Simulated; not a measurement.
# Phonons of Ge, coloured by their Grüneisen parameters

Germanium (Ge, space group Fd3̄m, No. 227); a = 5.621 Å. Phonons computed with LDA by density-functional perturbation theory on 4 × 4 × 4 wavevectors (a plane-wave cutoff of 420 eV and 16 × 16 × 16 k-points).

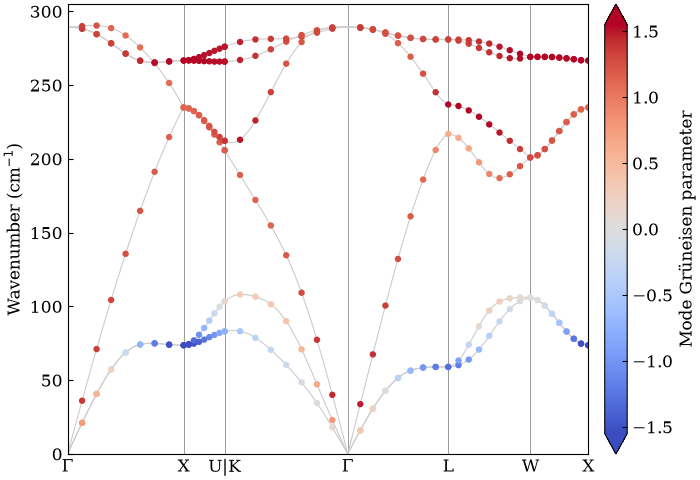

The Grüneisen parameter of a mode, −d ln ω / d ln V, tells how its frequency responds to a change of volume; here it comes from phonons at 98.5 and 101.5 % of the volume. Apart from Γ itself it runs on this path from −1.61 (at X, 73.7 cm⁻¹) to 1.72 (at L, 237 cm⁻¹). 24 % of the points are negative: these modes stiffen as the crystal expands, and where they dominate, at low temperature, they can make it contract on heating.

The run (DFPT phonons, LDA, Ge, 2 atoms, k-mesh 16×16×16, cutoff 420 eV, q-mesh 4×4×4) took 3 min on 8 threads of Arm Neoverse V2, shared host.
